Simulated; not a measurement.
# Is ZrSiRu (P-62m) a stable metal?, part 2 of 4

The plan: relax ZrSiRu (P-62m), check its phonons, and, if the lattice is stable, compute its Eliashberg function and ρ(T).

DFT PBEsol, scalar-relativistic, plane waves, PAW; PAW set soft_1.

So far. Step 2 (Rough relaxation): The largest force is now 0.0097 eV/Å and the largest stress component 0.054 GPa. Step 3 (Relaxation): The largest force is now 0.0024 eV/Å and the largest stress component 0.040 GPa. The relaxed cell has a = 6.648, c = 3.665 Å (conventional setting).

### 4. Tight relaxation

Residual forces and stress shift phonon frequencies, so the cell is relaxed again, with tight thresholds and the mesh and smearing of this input.

File input.yaml:

```yaml
crystal:
  lattice:
    - [6.6479352892, 0.0, 0.0]
    - [-3.3239676446, 5.7572808432, 0.0]
    - [0.0, 0.0, 3.6652607739]
  atoms:
    - { symbol: Zr, position: [0.5855211495, 0.0, 0.5] }
    - { symbol: Zr, position: [0.4144788505, 0.4144788505, 0.5] }
    - { symbol: Zr, position: [0.0, 0.5855211495, 0.5] }
    - { symbol: Si, position: [0.0, 0.0, 0.5] }
    - { symbol: Si, position: [0.3333333333, 0.6666666667, 0.0] }
    - { symbol: Si, position: [0.6666666667, 0.3333333333, 0.0] }
    - { symbol: Ru, position: [0.2441499744, 0.0, 0.0] }
    - { symbol: Ru, position: [0.7558500256, 0.7558500256, 0.0] }
    - { symbol: Ru, position: [0.0, 0.2441499744, 0.0] }
kpoints:
  mp_grid: { grid: [5, 5, 8] }
hamiltonian:
  xc: pbesol
  pseudopotentials: { kind: paw, paw: { folder: soft_1 }, xc_functional: pbe }
scf:
  occupations: { method: methfessel_paxton, width: 0.2 }
output:
  forces: true
  stress: true
  eigenvalues: true
relax:
  adjacent_minimum: "off"
  f_tol: 0.001
  max_steps: 60
  cell: { stress_tol: 0.01 }
```

Launch:

```bash
$ dft run input.yaml --threads 8 --pin off --max-ram 20480MiB --backend cpu --events-out ev --progress --plain --runs-dir out
```

Numbers of over 12 decimals in the logs are rounded to 6 here.

The program printed:

```text
[the first part of the log is left out]
  atom   4  Si    -0.00000000     0.00000000     0.00000000
  atom   5  Si    -0.00000000     0.00000000     0.00000000
  atom   6  Si    -0.00000000    -0.00000000     0.00000000
  atom   7  Ru     0.00018440    -0.00000000     0.00000000
  atom   8  Ru    -0.00009220    -0.00015969     0.00000000
  atom   9  Ru    -0.00009220     0.00015969     0.00000000
  max |Σ_I F_I| component: 2.10e-16 eV/Å
--- Stress (GPa, compression-positive) ---
       -0.000453       0.000000       0.000000
[...]
cell:  # Å, volume = 140.2581 Å³
    - [6.643869, 0.0, 0.0]
    - [-3.321934, 5.753759, 0.0]
    - [0.0, 0.0, 3.669064]
  atoms:
    - { symbol: Zr, position: [0.585198, 0, 0.5] }
    - { symbol: Zr, position: [0.414802, 0.414802, 0.5] }
    - { symbol: Zr, position: [0.0, 0.585198, 0.5] }
    - { symbol: Si, position: [0, 0, 0.5] }
    - { symbol: Si, position: [0.333333, 0.666667, 0.0] }
    - { symbol: Si, position: [0.666667, 0.333333, 0.0] }
    - { symbol: Ru, position: [0.244191, 0, 0.0] }
    - { symbol: Ru, position: [0.755809, 0.755809, 0.0] }
    - { symbol: Ru, position: [0.0, 0.244191, 0.0] }
[key lines of the parts left out:]
P = ⅓ Tr σ = -0.0026 GPa (-0.026 kbar)
```

It took 19 s on 8 threads of Intel Xeon at 2.70GHz, shared host; peak memory 0.79 GiB.

The steps of the relaxation:

```csv
step,energy less that of the first step (eV),largest force component (eV/Å),pressure (GPa),volume (Å³)
1,0.0000,0.0079,-0.05,140.28
2,-0.0001,0.0196,0.06,140.22
3,-0.0001,0.0020,0.01,140.25
4,-0.0001,0.0003,0.00,140.26
5,-0.0001,0.0003,0.00,140.26
```

The log counts 1 steps on a newly chosen plane-wave basis, not all of them marked here; energy and pressure can jump at such steps.

```csv
"conventional cell, symmetrised",before,after,change
a (Å),6.648,6.644,-0.1 %
b (Å),6.648,6.644,-0.1 %
c (Å),3.665,3.669,+0.1 %
volume (Å³/atom),15.59,15.58,-0.0 %
```

This step gave:

```yaml
pressure: -0.002618 GPa
volume_per_atom: 15.58 Å³/atom
```

The largest force is now 3.2e-4 eV/Å and the largest stress component 0.0069 GPa, small enough for phonons.

### 5. Phonons: q 1×1×2, k 3×3×4

Before any scattering is computed, the phonons show whether the structure is a minimum.

File input.yaml:

```yaml
crystal:
  lattice:
    - [6.6438686308, 0.0, 0.0]
    - [-3.3219343154, 5.7537590137, 0.0]
    - [0.0, 0.0, 3.6690638014]
  atoms:
    - { symbol: Zr, position: [0.5851980652, 0.0, 0.5] }
    - { symbol: Zr, position: [0.4148019348, 0.4148019348, 0.5] }
    - { symbol: Zr, position: [0.0, 0.5851980652, 0.5] }
    - { symbol: Si, position: [0.0, 0.0, 0.5] }
    - { symbol: Si, position: [0.3333333333, 0.6666666667, 0.0] }
    - { symbol: Si, position: [0.6666666667, 0.3333333333, 0.0] }
    - { symbol: Ru, position: [0.2441908921, 0.0, 0.0] }
    - { symbol: Ru, position: [0.7558091079, 0.7558091079, 0.0] }
    - { symbol: Ru, position: [0.0, 0.2441908921, 0.0] }
kpoints:
  mp_grid: { grid: [3, 3, 4] }
hamiltonian:
  xc: pbesol
  pseudopotentials: { kind: paw, paw: { folder: soft_1 }, xc_functional: pbe }
scf:
  occupations: { method: methfessel_paxton, width: 0.2 }
output:
  eigenvalues: true
phonons:
  method: dfpt
  qmesh: [1, 1, 2]
  temperatures: { t_max: 1000, t_step: 50 }
  qpath:
    path:
      - [[0.0, 0.0, 0.0], [0.5, 0.0, 0.0], [0.33333333, 0.33333333, 0.0], [0.0, 0.0, 0.0], [0.0, 0.0, 0.5], [0.5, 0.0, 0.5], [0.33333333, 0.33333333, 0.5], [0.0, 0.0, 0.5]]
      - [[0.5, 0.0, 0.5], [0.5, 0.0, 0.0]]
      - [[0.33333333, 0.33333333, 0.5], [0.33333333, 0.33333333, 0.0]]
    npoints: 10
```

The program printed:

```text
[...]
Crystal: 9 atoms, lattice volume = 140.258 Å³
Basis set: ecut = 420 eV, 2713 PW (Γ), exchange–correlation on 90×90×50 points (8 copies of the dense FFT grid, shifted against one another)
Bands: 58, of which v1, the nominal top of the filled ones, is band 48 counted from 1 (47 counted from 0)
Symmetry: 12 space group operations
k-points: 9 of 36 (time reversal used)
[...]
SCF iter   1: F=—  HF=-31731.355010 eV  |F-HF|=—  |Δ(HF+E_count)|=         —  Δρ=2.50e-1  dr2=2.09e2  ethr=3.10e-3  ⟨swp⟩=6.1  Hψ=1843  notcnv=0
[...]
SCF iter  12: F=-31709.098603 eV  HF=-31709.098603 eV  |F-HF|=1.09e-11  |Δ(HF+E_count)|=  1.46e-11  S|Δr|=    0.00e0  Δρ=3.04e-8  dr2=2.08e-12  ethr=1.00e-12  ⟨swp⟩=12.9  Hψ=2624  notcnv=0
SCF 1 converged in 12 iterations: F = -31709.098603 eV  dr2 = 2.08e-12
[...]
phonons: the bands overlap, so this run is a metal and interpolates without the dipole-dipole term. If the crystal is really an insulator or semiconductor, its LO-TO splitting is missing
NSCF: frozen V_eff on 9 k-points
[...]
DFPT response loops at q = (0, 0, 0) (fractional): preconditioner auto → Kerker (q_TF=auto, 2.561 Å⁻¹) (partly filled bands, converged f_vac=0.000); β = 1.00, the filter's whole step (`scf.mixing.beta` (0.50) is not read by the response loops under this deck's `scf.mixing.preconditioner`; to damp them name `kerker` or `kerker_dos`, under which they read `scf.mixing.beta`, and type it under 1.00, their step now; both keys bind the ground state too); Anderson in place of MSR1; while a model of the screening serves, it and β = 1 on shorter waves in the place of filter and β
[...]
SCF converged after 12 iterations
Stability not checked: this state was not tested for a lower state beside it, because cold or Methfessel-Paxton smearing, or corrected tetrahedra, fill the levels in a way that the test cannot read (fill_not_monotonic; see scf.lower_state_search)
Free energy (F): -31709.098603 eV
[...]
Internal energy: -31709.078502 eV  (E = F + TS)
E sigma→0 (E₀):  -31709.093578 eV
Entropy (-TS):   -0.020101 eV (-2.233 meV/atom)
Fermi energy:    16.915790 eV
[...]
--- Band table (eV; the first three rows and the last of 9) ---
  k-point 0: bands = [... 44 lower, 15.2564, 16.6373, 17.0514, 17.0514, 17.1399, 17.3878, 17.4027, 17.9911, ... 6 higher]
  k-point 1: bands = [... 44 lower, 15.8018, 15.8018, 16.3337, 17.5309, 17.6172, 17.6500, 17.6500, 17.9780, ... 6 higher]
  k-point 2: bands = [... 44 lower, 15.7071, 15.8098, 15.9645, 15.9645, 16.4429, 16.4429, 17.5140, 18.2831, ... 6 higher]
  k-point 8: bands = [... 44 lower, 15.0805, 15.6090, 15.6090, 15.9287, 16.2641, 16.2641, 17.4218, 18.8530, ... 6 higher]
--- Phonons (Γ-DFPT): 10 representative perturbations + reference (Σ response iterations 49) ---
  ASR residual: 2.109e-5 → 0.000e0 eV/Å²; symmetrization residual: 6.120e-6 eV/Å²
  ASR residual per site (eV/Å²): 8.95e-6 8.95e-6 8.95e-6 1.68e-6 1.76e-5 1.76e-5 2.11e-5 2.11e-5 2.11e-5
  Γ frequencies (cm⁻¹): 0.00 0.00 0.00 102.00 138.42 138.42 148.73 148.73 169.25 176.72 176.72 179.76 182.04 182.04 215.50 215.50 217.22 249.99 341.17 358.91 359.25 359.25 370.06 370.06 388.45 388.45 399.68
--- Phonons (arbitrary-q DFPT): 2 irreducible q on the 1×1×2 mesh ---
  q = [0.0000, 0.0000, 0.0000] (star 1, of the zone-centre solve; hermiticity 6.99e-7, symmetrization 1.27e-11): -0.00 -0.00 0.00 102.00 138.42 138.42 148.73 148.73 169.25 176.72 176.72 179.76 182.04 182.04 215.50 215.50 217.22 249.99 341.17 358.91 359.25 359.25 370.06 370.06 388.45 388.45 399.68
  q = [0.0000, 0.0000, -0.5000] (star 1, 10 solved perturbations in 138 linear systems a pass and spin channel, the states on 9 of 36 k-point pairs; hermiticity 1.24e-6, symmetrization 1.05e-11): 53.38 53.38 100.49 121.45 121.45 143.83 143.83 147.34 152.35 152.35 154.05 170.62 189.41 196.30 196.30 218.36 218.36 241.75 352.69 352.69 359.61 359.61 371.22 386.52 386.52 397.50 412.04
  sum rule: each row above includes the acoustic sum rule's correction from the zone centre's row sums; it moved no ω² by more than (0.41 cm⁻¹)²
  mesh force constants: q→R imaginary residual 0.00e0; ASR residual 2.109e-5 → 0.000e0 eV/Å²; symmetrization residual 1.243e-14 eV/Å²
  interpolated dispersion: 93 rows × 27 modes
  density of states and harmonic sums: on the 11×11×18 q-mesh, interpolated from the force constants of a 1×1×2 supercell (no non-analytic term)
  largest difference from the sums on the solved wave vectors: F 2.52e-1 eV, S 3.55e-4 and C_V 1.02e-4 eV/K
  zero-point energy: 0.380279 eV/cell   skipped modes (ω ≤ 0): 52, of them read as no rigid motion or as one in doubt: 49 (3.113e-1 modes/cell left out, lowest -62.88 cm⁻¹)   left out of the sums: 1.16e-2 of the cell's modes: C_V's classical limit lies that fraction below 3 k_B per atom; for a crystal, a wire or a layer, F and S can be off by more, and a phonons.interpolated_qmesh denser along its periods is the remedy for the sampling
```

Run time: 62 s. Hardware: 8 threads; peak memory 2.7 GiB; 6.3 min of CPU time.

Numbers from this step:

- share of imaginary modes in the plain interpolation between solved wavevectors: 0.0108
- highest frequency, solved or plainly interpolated: 412.6 cm⁻¹

Solved on the 1×1×2 mesh alone; all other wavevectors are interpolated, and an axis with one point has no dispersion of its own. Phonon branches along the path, in cm⁻¹:

```csv
point,branch 1,branch 2,branch 3,branch 4,branch 24,branch 25,branch 26,branch 27
Γ,0,0,0,102,370,388,388,400
M,68,81,82,107,380,381,386,400
K,70,84,84,113,382,382,382,400
Γ,0,0,0,102,370,388,388,400
A,53,53,100,121,386,386,398,412
L,-64,19,88,118,382,384,390,413
H,-49,-49,84,127,384,386,386,413
A,53,53,100,121,386,386,398,412
jump to L,-64,19,88,118,382,384,390,413
M,68,81,82,107,380,381,386,400
jump to H,-49,-49,84,127,384,386,386,413
K,70,84,84,113,382,382,382,400
```

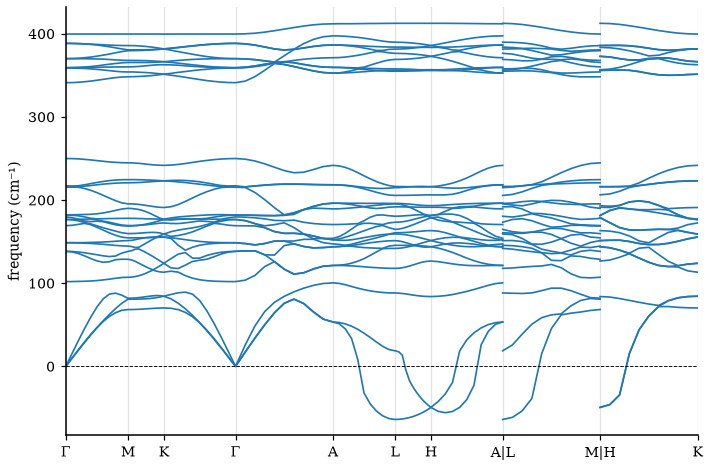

Phonon branches along the path.

The modes has structure finer than the step of the table below, so its rows give means over 25 cm⁻¹, whole bins alone (the curve runs from -71.8 to 435 cm⁻¹). Peaks (cm⁻¹: height): Ru 87.5: 0.0561, 148.1: 0.0683, 218.2: 0.160; Si 358.4: 0.189, 380.7: 0.180, 403.0: 0.0537; Zr 179.9: 0.112, 221.4: 0.0256, 383.9: 0.0284.

Phonopy on the run's constants, 11x11x15 mesh, Gaussian sigma 3.6 cm⁻¹. Table of modes by wavenumber; means over each step; values in 1/cm⁻¹/cell:

```csv
wavenumber (cm⁻¹),Ru,Si,Zr
-50,0.00431,8.9e-4,0.00135
-25,0.00293,5.8e-4,9.0e-4
0,0.00141,2.7e-4,4.5e-4
25,0.00561,0.00103,0.00183
50,0.0197,0.00355,0.00797
75,0.0312,0.00459,0.0123
100,0.0175,0.00240,0.00866
125,0.0358,0.00926,0.0415
150,0.0603,0.0100,0.0797
175,0.0516,0.00522,0.100
200,0.0244,0.00262,0.0606
225,0.0791,0.00252,0.0137
250,0.0125,4.1e-4,7.9e-4
275,2.4e-7,0,0
300,0,0,0
325,2.8e-7,1.8e-4,5.5e-6
350,0.00380,0.0958,0.00525
375,0.00587,0.166,0.0212
400,0.00330,0.0492,0.00342
```

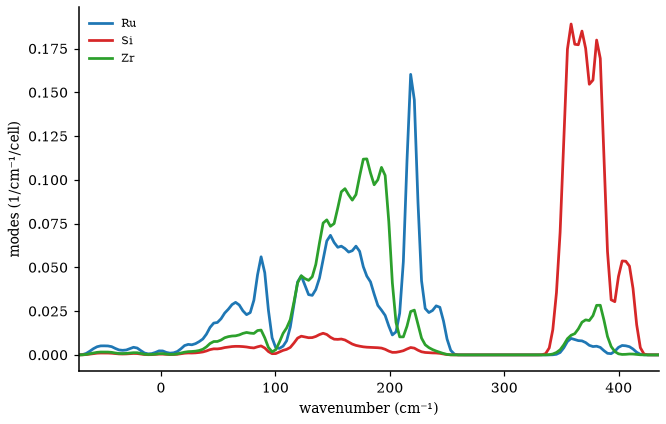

Modes, plotted against wavenumber.

No LO-TO term; unit eigenvectors of the mass-weighted matrix. Modes at Γ, with each element's share of the kinetic energy:

```csv
mode,frequency (cm⁻¹),symmetry,Zr %,Si %,Ru %
1,0.0,unnamed,41,13,46
2,0.0,unnamed,41,13,46
3,0.0,unnamed,41,13,46
4,102.0,A2'',41,14,45
5,138.4,E',79,19,2
6,138.4,E',79,19,2
7,148.7,E'',1,0,99
8,148.7,E'',1,0,99
9,169.2,A1',100,0,0
10,176.7,E'',99,0,1
11,176.7,E'',99,0,1
12,179.8,A2',2,0,98
13,182.0,E',50,1,49
14,182.0,E',50,1,49
15,215.5,E',2,6,92
16,215.5,E',2,6,92
17,217.2,A2',98,0,2
18,250.0,A1',0,0,100
19,341.2,A1'',0,100,0
20,358.9,unnamed,18,82,0
21,359.2,unnamed,0,95,5
22,359.2,unnamed,0,95,5
23,370.1,E',8,86,6
24,370.1,E',8,86,6
25,388.5,E',19,81,0
26,388.5,E',19,81,0
27,399.7,A2'',0,91,9
```

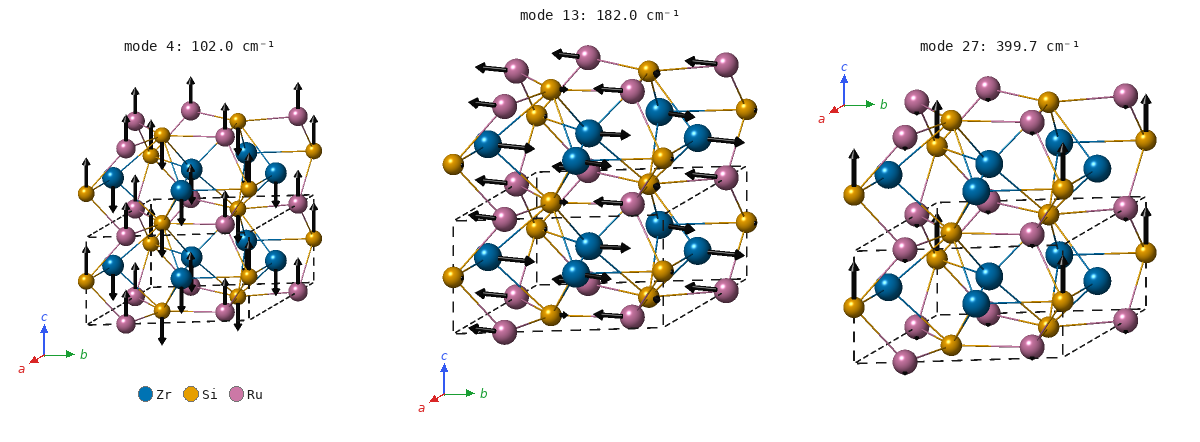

Displacement patterns of modes 4, 13 and 27 at Γ; arrows are exaggerated. 1×1×2 cells are drawn. Some periodic images of atoms are drawn too.

Among the solved wavevectors the lowest mode, translations apart, is 53.4 cm⁻¹, so these are real on this k mesh.

(Continued in part 3 of 4.)

[Logs are printed without paths, hosts, clocks, repeated set-up lines and the standing remarks that a program may print on its own settings, such as how far it seeks lower states.]

[Hosts, paths, dates, database ids (printed as entryN), source tags and the programs' standing remarks are cut or masked in the printed files.]
